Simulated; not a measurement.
**H_F in LiNbF6 (R-3): charge-transition levels and formation energies**

Wanted: the transition levels of a hydrogen on a lattice site in LiNbF6 (R-3), from a cell of 64 host atoms with 1 F taken out and 1 H put in.

Calculated with an electronic-structure code; place-levels on PBEsol runs: charge-transition levels and formation energies with image-charge correction and potential alignment at the atomic sites.

In doubt: warnings of the run leave room for a lower electronic state (in some of the runs), so energies may not be the lowest and differences between runs may mislead.

**1. Set-up**

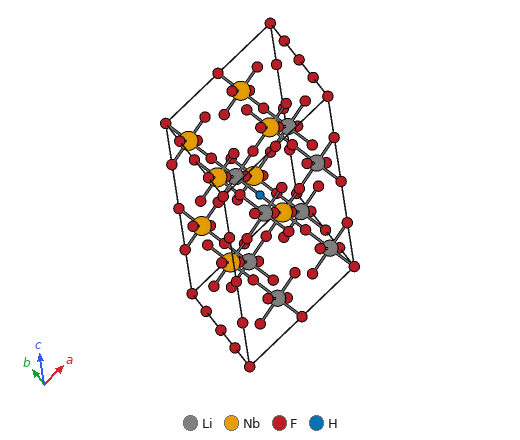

Start, viewed slightly off an axis; lithium grey, niobium orange, fluorine red, hydrogen blue. Bonds to atoms that aren't drawn are left out. Some periodic images of atoms are drawn too.

The cell holds 64 atoms: 8 Li, 8 Nb, 47 F and 1 H. Cell: a = 11.121 Å, b = 11.121 Å, c = 11.121 Å, α = 60.0°, β = 60.0°, γ = 60.0°. It derives from LiNbF6 (space group R-3). Nearest the centre at fractional (0.379, 0.620, 0.622): H30 at 0.00 Å, Nb58 at 1.90 Å, Li25 at 2.03 Å, F48 at 2.69 Å, F55 at 2.69 Å, F12 at 2.69 Å, F21 at 2.69 Å, F31 at 2.87 Å.

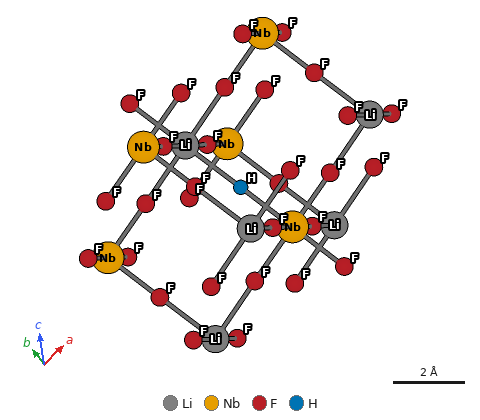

The atoms within 5 Å of the centre.

Known beforehand: the electronic dielectric constant, 2.11, and the static one, 6.37, from a response run on this crystal (DFPT, PBEsol) at that run's own cell.

The cell's shortest repeat is 11.1 Å.

**2. The runs of each charge state**

Levels follow from differences of total energies between charge states, each relaxed by itself.

Each atom starts 0.05 Å or so off its site in a random direction: a symmetric start keeps its symmetry, and would miss off-centre moves and Jahn–Teller distortions. Forces are taken at one point at (¼, ¼, ¼). The cell holds 1 electron more than the neutral one, with a uniform background that keeps it neutral on the whole. The electron count is odd, so at least one spin is unpaired; this run locks the moment at 1 μB.

The sampling was tested on the host first: at the k-points planned (1x1x1 shifted 0.25 0.25 0.25) its energy lies 0.001 eV an atom from the dense-mesh value, under the bound of 0.02 eV set for this test; that bounds the host's error, not the defect's.

One state's input; the others differ in charge, spin, start and seed, and in occupations where the table says so.

File qm1_M1.relax/input.yaml:

```yaml
crystal:
  lattice:
    - [5.55828316, 3.20907631, 9.08242326]
    - [-5.55828316, 3.20907631, 9.08242326]
    - [0.0, -6.41815253, 9.08242329]
  atoms:
    - { symbol: Li, position: [0.25, 0.25, 0.25] }
    - { symbol: Nb, position: [0.0, 0.0, 0.0] }
[... 6 atom lines left out ...]
    - { symbol: Li, position: [0.25, 0.25, 0.75] }
[... 1 atom line left out ...]
    - { symbol: F, position: [0.12096965, 0.38015616, 0.8779707] }
    - { symbol: F, position: [0.38015616, 0.3779707, 0.62096965] }
[... 6 atom lines left out ...]
    - { symbol: F, position: [0.12096965, 0.88015616, 0.3779707] }
[... 1 atom line left out ...]
    - { symbol: F, position: [0.3779707, 0.62096965, 0.38015616] }
[... 3 atom lines left out ...]
    - { symbol: Li, position: [0.25, 0.75, 0.75] }
[... 1 atom line left out ...]
    - { symbol: F, position: [0.12096965, 0.88015616, 0.8779707] }
    - { symbol: F, position: [0.38015616, 0.8779707, 0.62096965] }
    - { symbol: F, position: [0.3779707, 0.62096965, 0.88015616] }
    - { symbol: H, position: [0.37903035, 0.61984384, 0.6220293] }
    - { symbol: F, position: [0.11984384, 0.6220293, 0.87903035] }
    - { symbol: F, position: [0.1220293, 0.87903035, 0.61984384] }
[... 2 atom lines left out ...]
    - { symbol: F, position: [0.62096965, 0.38015616, 0.3779707] }
[... 5 atom lines left out ...]
    - { symbol: Li, position: [0.75, 0.25, 0.75] }
[... 1 atom line left out ...]
    - { symbol: F, position: [0.62096965, 0.38015616, 0.8779707] }
[... 4 atom lines left out ...]
    - { symbol: F, position: [0.6220293, 0.37903035, 0.61984384] }
    - { symbol: Li, position: [0.75, 0.75, 0.25] }
[... 1 atom line left out ...]
    - { symbol: F, position: [0.62096965, 0.88015616, 0.3779707] }
[... 3 atom lines left out ...]
    - { symbol: F, position: [0.61984384, 0.6220293, 0.37903035] }
[... 2 atom lines left out ...]
    - { symbol: Nb, position: [0.5, 0.5, 0.5] }
[... 5 atom lines left out ...]
    - { symbol: F, position: [0.6220293, 0.87903035, 0.61984384] }
  host:
    repeats: [2, 2, 2]
    atoms:
      - { symbol: Li, position: [0.5, 0.5, 0.5] }
      - { symbol: Nb, position: [0.0, 0.0, 0.0] }
      # ... 6 more atoms of the perfect host
total_charge: -1
basis:
  ecutwfc: 420
  xc_grid: 2
hamiltonian:
  xc: pbesol
kpoints:
  mp_grid: { grid: [1, 1, 1], shift: [0.25, 0.25, 0.25] }
magnetization:
  spin_polarized: true
  initial_magnetization: 1
  spin_locking: { lock_magnetization: hard }
scf:
  occupations: { method: fixed }
  max_iter: 80
output:
  forces: true
  charged_corrections:
    epsilon: 2.11
    static_epsilon: 6.37
    defect_position: [0.37903, 0.619844, 0.622029]
relax:
  f_tol: 0.02
  max_steps: 80
  random_displacement: { amplitude: 0.05, seed: 356 }
checkpoint:
  write: "../qm1_M1.relax.run"
  compress: false
  write_wavefunctions: true
  write_every: 100000
```

Launch:

```
> dft run input.yaml --threads 4 --pin off --max-ram 7536MiB --backend cpu --events-out ev --progress --plain --runs-dir out
```

Defect states can disperse in a cell of this size, so the energy is taken again at a 2×2×2 shifted mesh, on the relaxed structure.

The run of this state that the levels use, under PBEsol:

File qm1_M1.point/input.yaml:

```yaml
crystal:
  checkpoint: "../qm1_M1.relax.run"
  host: checkpoint
total_charge: -1
basis:
  ecutwfc: 420
  xc_grid: 2
hamiltonian:
  xc: pbesol
kpoints:
  mp_grid: { grid: [2, 2, 2], shift: [0.5, 0.5, 0.5] }
magnetization:
  spin_polarized: true
  initial_magnetization: 1
  spin_locking: { lock_magnetization: hard }
scf:
  occupations: { method: fermi_dirac, width: 0.01 }
  max_iter: 80
output:
  forces: true
  eigenvalues: true
  charged_corrections:
    epsilon: 2.11
    static_epsilon: 6.37
    defect_position: [0.37903, 0.619844, 0.622029]
  eigenstates: { localisation: true }
  populations: true
  efg: {}
  band_densities: [{ bands: [v1, v1] }, { bands: [c1, c1] }]
  write_density: true
  write_potential: true
  volumetric_format: npy
  elf: true
checkpoint:
  read: "../qm1_M1.relax.run"
  write: "../qm1_M1.point.run"
  compress: false
  write_wavefunctions: false
  write_every: 100000
```

Relaxations under PBEsol at one point at (¼, ¼, ¼); times on 4 threads of Arm Neoverse V1, shared host:

```tsv
charge	moment (μB)	occupations	outcome	steps	largest displacement against the far atoms (Å)	time
−1	1	fixed	converged	9	0.08	14 min
0	0	fixed	converged	6	0.11	78 s
+1	1	fixed	converged	50	1.84	22 min
```

Single points under PBEsol at a 2×2×2 shifted mesh; times on 4 threads of Arm Neoverse V1, shared host:

```tsv
charge	moment (μB)	occupations	outcome	time
−1	1	fermi-dirac	converged	8.9 min
0	0	fermi-dirac	converged	1.7 min
+1	1	fermi-dirac	converged	2.8 min
```

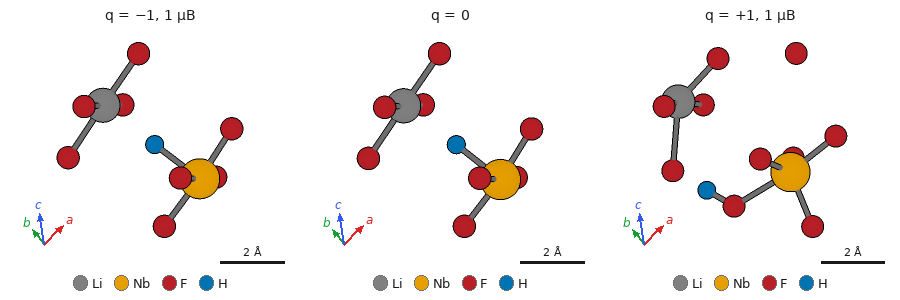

The structures near the centre after relaxation with PBEsol, by charge. Bonds to atoms that aren't drawn are left out.

Distances (Å) from H30 to the nearest atoms after relaxation with PBEsol:

```tsv
charge	moment (μB)	1.	2.	3.	4.	5.	6.
−1	1	Nb 1.83	Li 2.12	F 2.59	F 2.60	F 2.60	F 2.60
0	0	Nb 1.83	Li 2.11	F 2.54	F 2.54	F 2.58	F 2.58
+1	1	F 1.05	F 1.30	F 2.45	Nb 2.88	Nb 2.92	Li 3.00
```

**3. place-levels, PBEsol**

A charged cell interacts with its images and the background, and its potential has another zero than the host's. place-levels removes the first by a point-charge model, screened by the static dielectric constant since the ions have relaxed around the charge, and the second by comparing potentials at atoms far from the defect.

The host is a run of the defect-free crystal in the same cutoffs, grids and k-points, so that basis and sampling errors cancel in part in the differences. Its band edges come from a run of the primitive cell that searches the zone for them. Chemical potentials are energies per atom of F (F2 molecule) and H (H2 molecule), run with the same functional and cutoff.

File levels.point.yaml:

```yaml
host:
  run: host.point.run
  levels_from: { run: edges.point.run }
states: [qm1_M1.point.run, q0.point.run, qp1_M1.point.run]
geometry_from:
  qm1_M1.point.run: qm1_M1.relax.run
  q0.point.run: q0.relax.run
  qp1_M1.point.run: qp1_M1.relax.run
  host.point.run: host.relax.run
chemical_potentials:
  F:
    energy: -797.642924
    dataset: <sha256 of the dataset>
  H:
    energy: -15.609288
    dataset: "<sha256 of the dataset>"
epsilon: 2.11
static_epsilon: 6.37
vertical:
  - { from: qm1_M1.point.run, to: qm1_M1.point_neutral.run }
  - { from: qp1_M1.point.run, to: qp1_M1.point_neutral.run }
```

Launch:

```
> dft place-levels levels.point.yaml -- --threads 4 --pin off --max-ram 7536MiB
```

Numbers of over 12 decimals in the logs are rounded to 6 here.

The log of the run:

```text
[... repeated set-up lines and file paths are left out, and long positions are rounded to six places ...]
(+1/0) 3.382 eV above the valence edge, 2.074 eV under the conduction edge
(0/-1) 5.457 eV above the valence edge (+5.611 eV without the band-filling correction), 0.000 eV under the conduction edge
formation energy of charge +1: +1.523 eV with the Fermi level at the valence edge
formation energy of charge 0: +4.905 eV with the Fermi level at the valence edge
formation energy of charge -1: +10.362 eV with the Fermi level at the valence edge
vertical -1 to 0: no energy, since no alignment is typed
  the change from vertical[0].from (qm1_M1.point.run) to vertical[0].to (qm1_M1.point_neutral.run): by its potential at epsilon 2.11 it stands at 0.495 0.505 0.507, with an rms radius of about 5.1 Å (2.9 3.0 3.0 Å across the planes of the cell's vectors); [...]
vertical +1 to 0: no energy, since no alignment is typed
  the change from vertical[1].from (qp1_M1.point.run) to vertical[1].to (qp1_M1.point_neutral.run): by its potential at epsilon 2.11 it stands at 0.992 0.008 0.533, with an rms radius of about 6.0 Å (3.2 3.2 3.8 Å across the planes of the cell's vectors); [...]
  edges by pbesol of host.levels_from (edges.point.run), its mesh sampled to repeats of 33.35 Å (the valence edge +0.022 eV and the conduction edge -0.012 eV from those of the host's own run), gap 5.457 eV; the host is sampled to repeats of 22.23 Å
  the defect's cells are sampled to repeats of 22.23 Å, like sampling
  charge +1: -75291.8558 eV with its correction of +0.188 eV, at epsilon 6.37, aligned at sites: -0.1419 eV, mean over 23 atomic sites at or beyond 5.56 Å from the defect at [0.3790, 0.6198, 0.6220], with +0.008510 for the charge's moments and without [...]
  charge 0: +0.000 eV for its dipole among its images, +0.006 omitted
  charge -1: -75284.9792 eV with its correction of +0.220 eV, at epsilon 6.37, aligned at sites: +0.1091 eV, mean over 23 atomic sites at or beyond 5.56 Å from the defect at [0.3790, 0.6198, 0.6220], with +0.000000 for the charge's moments and without [...]
  states[0] (qm1_M1.point.run): levels filled in part (TS 0.018 eV): its energy is of no whole electron's
  of states[2] (qp1_M1.point.run): it parts from the run at its places by a charge that spreads by about 3.8 Å along one vector (1.6 Å or more is wide), by its potential at epsilon 2.11, taken for that of held ions (one typed too small widens it), where the [...]
  of states[1] (q0.point.run): its displacements don't fall off away from the defect: farther atoms stand 0.012 Å off the host's places. [...]
  of states[0] (qm1_M1.point.run): it parts from the run at its places by a charge that spreads by about 3 Å along one vector (1.6 Å or more is wide), by its potential at epsilon 2.11, taken for that of held ions (one typed too small widens it), where the [...]
  vertical[0].from (qm1_M1.point.run): levels filled in part (TS 0.018 eV): its energy is of no whole electron's
  of vertical[0].from (qm1_M1.point.run): its displacements don't fall off away from the defect: farther atoms stand 0.012 Å off the host's places. [...]
  of vertical[0].to (qm1_M1.point_neutral.run): its displacements don't fall off away from the defect: farther atoms stand 0.012 Å off the host's places. [...]
  of vertical[1].from (qp1_M1.point.run): stability_check_not_made; [...]
  vertical[1].to (qp1_M1.point_neutral.run): levels filled in part (TS 0.030 eV): its energy is of no whole electron's
```

The job ended after 0.47 s (4 threads of Arm Neoverse V1, shared host).

Under PBEsol the gap is 5.46 eV, (+1/0) 3.38, (0/−1) 5.46 (with band filling) eV.

Levels between the charges placed, in eV above the valence top:

```tsv
	gap (eV)	(+1/0)	(0/−1)
PBEsol	5.46	3.38	5.46
```

Corrections by state:

```tsv
charge	moment (μB)	image terms and alignment (eV)	band filling (eV)	ε used	over the lowest of its charge, as the program ranks them, band filling apart (eV)
+1	1.0	0.188	-	6.37	0.000
0	0.0	0.000	-	-	0.000
−1	1.0	0.220	-0.155	6.37	0.000
```

The charged structures listed were also run neutral, and place-levels reads from each pair, by the potential or the spins, how wide the charge is by which they differ; that can be the carrier of either run.

```tsv
charge	rms radius (Å)	spread where it is widest against the cell (Å)	wide from (Å)	reading
+1	6.0	3.84	1.57	wide
−1	5.1	2.99	1.57	wide
```

The neutral runs of these pairs need not share the spin of the lowest neutral state, and very wide values only mean spread over the cell.

From the program's caveats on the states, each cut to its opening words:

- charge +1 (1 μB): it parts from the run at its places by a charge that spreads by about 3.8 Å along one vector (1.6 Å or more is wide), by its potential at epsilon 2.11, taken [...]
- charge +1 (1 μB): flagged: stability check not made
- charge 0, −1 (1 μB): its displacements don't fall off away from the defect: farther atoms stand 0.012 Å off the host's places
- charge −1 (1 μB): it parts from the run at its places by a charge that spreads by about 3 Å along one vector (1.6 Å or more is wide), by its potential at epsilon 2.11, taken for [...]
- charge −1 (1 μB): a band-filling correction moves a carrier to the host's band edge, which changes its energy by -0.155 eV

Chemical potentials of the elements' reference phases, run alike. Formation energy by charge state (elemental references; gap 5.46 eV):

```tsv
charge	at valence top (eV)	at conduction bottom (eV)	correction included (eV)
+1	1.52	6.98	0.19
0	4.91	4.91	0.00
−1	10.36	4.90	0.07
```

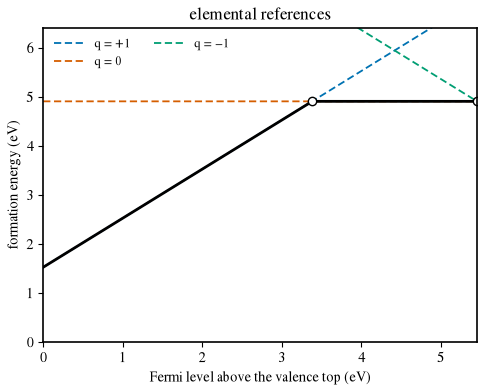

Formation energy against Fermi level; the thick line follows the lowest charge state and circles mark the transition levels.

**4. The same at the relaxations' own k-points**

The relaxations' own energies give the levels at their sampling, for comparison.

File levels.relax_mesh.yaml:

```yaml
host:
  run: host.relax.run
  levels_from: { run: edges.relax.run }
states: [qm1_M1.relax.run, q0.relax.run, qp1_M1.relax.run]
chemical_potentials:
  F:
    energy: -797.642924
    dataset: <sha256 of the dataset>
  H:
    energy: -15.609288
    dataset: "<sha256 of the dataset>"
```

Launch:

```
> dft place-levels levels.relax_mesh.yaml -- --threads 4 --pin off --max-ram 7536MiB
```

The log of the run:

```text
(+1/0) 3.384 eV above the valence edge, 2.073 eV under the conduction edge
[...]
formation energy of charge +1: +1.506 eV with the Fermi level at the valence edge
formation energy of charge 0: +4.890 eV with the Fermi level at the valence edge
formation energy of charge -1: +10.347 eV with the Fermi level at the valence edge
  edges by pbesol of host.levels_from (edges.relax.run), its mesh sampled to repeats of 33.35 Å (the valence edge +0.020 eV and the conduction edge -0.011 eV from those of the host's own run), gap 5.457 eV; the host is sampled to repeats of 11.12 Å
[... the lines on each state left out ...]
```

Run time: 0.21 s. Hardware: 4 threads.

Levels between neighbouring charges, in eV above the valence top:

```tsv
	gap (eV)	(+1/0)	(0/−1)
one point at (¼, ¼, ¼)	5.46	3.38	5.46
a 2×2×2 shifted mesh	5.46	3.38	5.46
```

Going from one point at (¼, ¼, ¼) to a 2×2×2 shifted mesh moves the levels that carry no band-filling term by up to 0.00 eV and formation energies against the elements by up to 0.02 eV; band-filling terms, which differ between samplings, are in these energies.

**5. Levels against the band edges, r2SCAN**

r2SCAN on the same structure is run to see how far the result rests on the functional, though not on the errors that semilocal functionals share; the sampling changes too, to one point at (¼, ¼, ¼), so differences hold both changes.

File qm1_M1.r2scan/input.yaml:

```yaml
crystal:
  checkpoint: "../qm1_M1.relax.run"
  host: checkpoint
total_charge: -1
basis:
  ecutwfc: 500
  xc_grid: 2
hamiltonian:
  xc: r2scan
kpoints:
  mp_grid: { grid: [1, 1, 1], shift: [0.25, 0.25, 0.25] }
magnetization:
  spin_polarized: true
  initial_magnetization: 1
  spin_locking: { lock_magnetization: hard }
scf:
  occupations: { method: fermi_dirac, width: 0.01 }
  max_iter: 80
output:
  forces: true
  eigenvalues: true
  charged_corrections:
    epsilon: 2.11
    static_epsilon: 6.37
    defect_position: [0.37903, 0.619844, 0.622029]
checkpoint:
  write: "../qm1_M1.r2scan.run"
  compress: false
  write_wavefunctions: false
  write_every: 100000
```

It took 5.2 min on 4 threads; peak memory 4.2 GiB.

File levels.r2scan.yaml:

```yaml
host:
  run: host.r2scan.run
states: [qm1_M1.r2scan.run, q0.r2scan.run, qp1_M1.r2scan.run]
geometry_from:
  qm1_M1.r2scan.run: qm1_M1.relax.run
  q0.r2scan.run: q0.relax.run
  qp1_M1.r2scan.run: qp1_M1.relax.run
  host.r2scan.run: host.relax.run
chemical_potentials:
  F:
    energy: -806.855705
    dataset: <sha256 of the dataset>
  H:
    energy: -15.945667
    dataset: "<sha256 of the dataset>"
```

Launch:

```
> dft place-levels levels.r2scan.yaml -- --threads 4 --pin off --max-ram 7536MiB
```

The log of the run:

```text
(+1/0) 3.771 eV above the valence edge, 2.221 eV under the conduction edge
[...]
formation energy of charge +1: +1.333 eV with the Fermi level at the valence edge
formation energy of charge 0: +5.104 eV with the Fermi level at the valence edge
formation energy of charge -1: +11.095 eV with the Fermi level at the valence edge
  edges by r2scan, gap 5.991 eV; the host is sampled to repeats of 11.12 Å
[... the lines on each state left out ...]
```

It took 0.22 s on 4 threads.

Under r2SCAN the gap is 5.99 eV, (+1/0) 3.77, (0/−1) 5.99 (with band filling) eV.

**6. The ladder**

Levels between neighbouring charges, in eV above each run's own valence top:

```tsv
	gap (eV)	(+1/0)	(0/−1)	CPU time a state at this stage (restarts are quicker than cold starts)
PBEsol, 2×2×2 shifted mesh	5.46	3.38	5.46	17 min
r2SCAN on PBEsol structures, (¼, ¼, ¼)	5.99	3.77	5.99	11 min
```

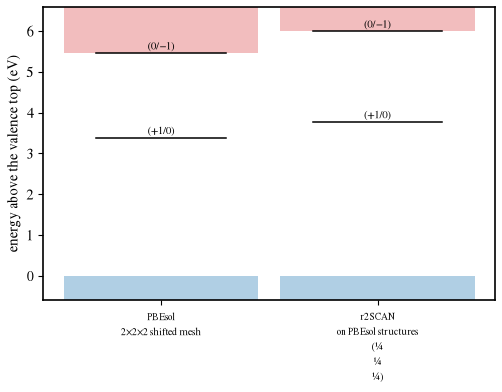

Levels between stable charges at each rung, each against its own band edges (shaded).

**7. Results**

| Property | Result |
| --- | --- |
| gap of the host | 5.46 eV (PBEsol) |
| level (plus 1/0) | 3.38 eV above the valence top |
| level (0/minus 1) | 5.46 eV above the valence top, at the conduction bottom (5.61 eV above the valence top without the band-filling term) |
| lowest of the charges placed, just above the valence top (0.02 eV) | +1 |
| lowest of the charges placed, just below the conduction bottom (0.02 eV) | 0 |
| lowest formation energy at mid-gap of the charges run, elemental references | 4.25 eV |

Of the charges placed (−1, 0 and +1), the lowest changes at 3.38 eV (+1/0) above the valence top, in a gap of 5.46 eV. Charges above +1 were not placed, so these runs say nothing of levels that involve them. States placed: +1 at 1 μB; 0 at 0 μB; −1 at 1 μB. Other spin states or structures, where not listed, weren't placed. The program finds carriers beyond a band edge of the host and adds a band-filling term at charge −1 (-0.15 eV); steps to such a charge show no bound level, and a defect level inside a band would be read the same way. At charge +1 the atom put in ends up to 1.8 Å from its starting place, so the name tells the start alone and the levels can join different sites. H is taken at its element; compounds, which aren't counted here, bound the chemical potentials and would shift these formation energies. Going from one point at (¼, ¼, ¼) to a 2×2×2 shifted mesh moves the levels that carry no band-filling term by up to 0.00 eV and formation energies against the elements by up to 0.02 eV; band-filling terms, which differ between samplings, are in these energies. Limits: PBEsol makes the gap too small and tends to spread out bound carriers; where a gas molecule sets a chemical potential or the host's formation energy, its binding is uncorrected.

[Logs are printed without paths, hosts, clocks, repeated set-up lines and the standing remarks that a program may print on its own settings, such as how far it seeks lower states.]

[Hosts, paths, dates, database ids (printed as entryN), source tags and the programs' standing remarks are cut or masked in the printed files.]

[Where a table of states has a column of steps, it counts the stored structures, which are thinned; the runs took as many ionic steps or more.]

[A defect's name tells the site on which it was built; relaxed atoms can leave that site.]

[For some hosts the program warned that the k-mesh of the response run may be too coarse for force constants and the static dielectric constant; such warnings are not shown here.]
